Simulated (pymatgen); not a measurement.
# Which structure gives this powder pattern?

Silicon, with a density of 2.33 g/cm³, gives this powder pattern with Fe Kα radiation (1.9373 Å). What is its structure?

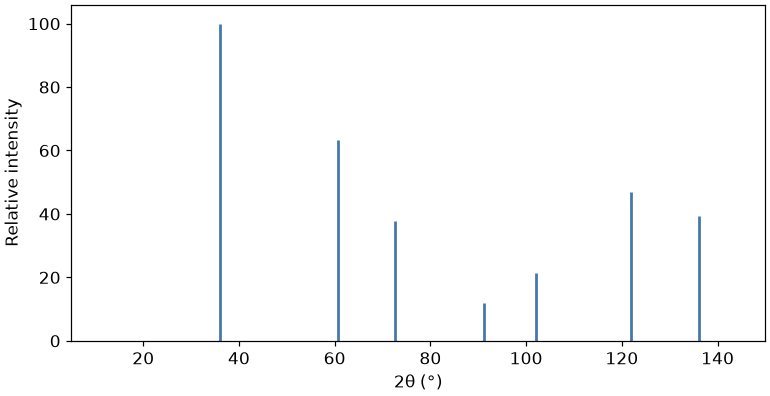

## Solution

1. With Fe Kα radiation (1.9373 Å) the first seven lines stand at 2θ = 36.02°, 60.64°, 72.59°, 91.11°, 102.16°, 121.95° and 136.08°. Their sin² θ stand to each other as 3, 8, 11, 16, 19, 24 and 27, sums of three squares. Only lines with all indices odd or all even occur, so the lattice is face-centred cubic, with a = 5.427 Å.
2. An atom weighs 28.1 g/mol. With the density of 2.33 g/cm³ the cell holds ρa³N_A/M = 8.00 of them, so eight.
3. Eight atoms are two on each point of the face-centred lattice. The line (200), which such a lattice allows, is missing: the second atom scatters in opposite phase there, as it does when it sits at a quarter of the diagonal.

Silicon has the diamond structure, space group Fd3̄m, a = 5.427 Å, with four neighbours at √3a/4 = 2.35 Å. (The pattern is a simulation.)

The crystal structure behind this run, an ordinary form of Si, was measured under non-ambient conditions.

Run time: 1.5 s on 1 thread of Arm Neoverse V1, shared host (pymatgen, X-ray powder pattern, Si).
